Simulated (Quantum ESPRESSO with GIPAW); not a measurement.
# LiAlSi₂O₆: ²⁹Si shift tensor and powder pattern

LiAlSi₂O₆, orthorhombic, space group C222 (No. 21). Shieldings were computed by the GIPAW method with PBEsol in Quantum ESPRESSO, after the atoms had been relaxed in the given cell. Shifts (zero: tetramethylsilane) follow from the shieldings by a line fitted to 9 measured values of other solids, which scatter about it by 1.4 ppm. The plot shows what the Si site would give in a powder that doesn't spin, from the shielding tensor alone; couplings to other nuclei are left out, and 0.46 ppm of broadening is added.

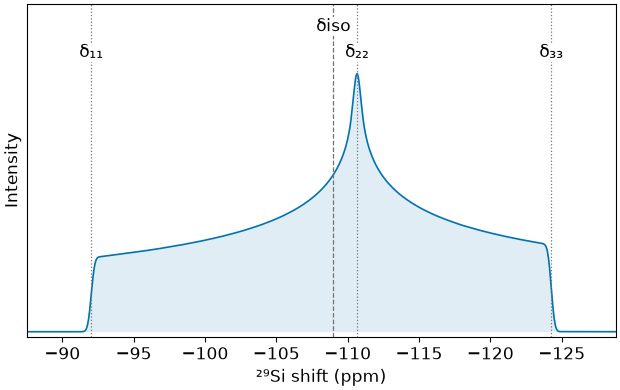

Each Si atom has four O at 1.63 Å, all of them bridging. The pattern begins at δ₁₁ = −92.0 ppm, peaks at δ₂₂ = −110.7 ppm and ends at δ₃₃ = −124.3 ppm: the shifts with the field along each of the tensor's own axes. The span is 32.3 ppm. Fast spinning at the magic angle would gather all this into one line at the mean, −109.0 ppm. NMR of LiAlSi₂O₆ has been measured on another structure (C2/c).

Wall times in the study that this comes from, which may hold more runs than are used here (PBEsol, LiAlSi2O6, 10 atoms, k-mesh 4×4×3, cutoff 55 Ry), all on 4 MPI ranks of Arm Neoverse V2, shared host:

| program | run | wall time |
| --- | --- | --- |
| Quantum ESPRESSO's pw.x | SCF | 72 s |
| Quantum ESPRESSO's gipaw.x | NMR shieldings | 6.5 min |

Each time is that of one step. Some steps read the files of earlier runs, which need not all be listed here.

[This study's Quantum ESPRESSO runs used a patched development version (8.0dev).]
